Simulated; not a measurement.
# Bands of RbNO₃ along high-symmetry lines

RbNO₃ in the trigonal space group R3m; a = 5.639 Å and c = 10.381 Å. The bands below were taken from a PBEsol calculation with spin–orbit coupling by the program (a plane-wave cutoff of 420 eV and 6 × 6 × 6 k-points). Dots are the computed points. Zero is the top of the valence band.

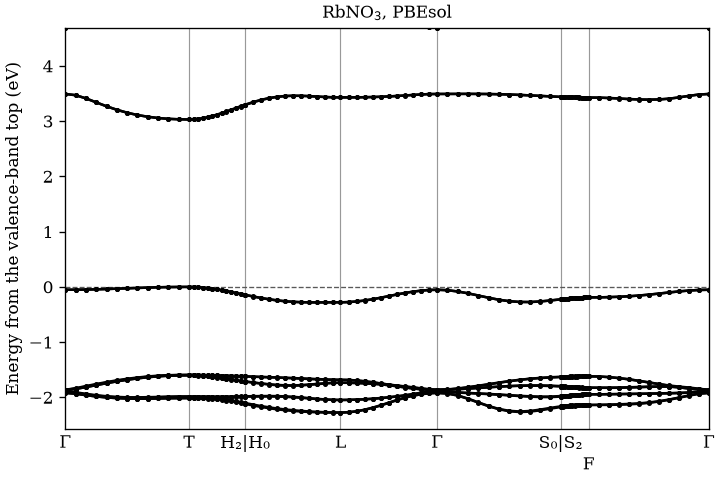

## Read from the plot

1. Where on the path does the valence band peak?
2. Where does the lowest empty state lie?
3. Is the gap on this path direct, and how large is it?

## Answers

1. At T.
2. At T.
3. Direct, 3.03 eV.

Gaps from PBEsol tend to fall short of measured ones, often by a third or more. Whether RbNO₃ takes this structure at room conditions isn't tested here.

Run time: 3 min on 2 threads of Arm Neoverse V1, shared host (SCF, bands and DOS, PBEsol, spin-orbit, RbNO3, 5 atoms, k-mesh 6×6×6, cutoff 420 eV, dense mesh 10×10×10).
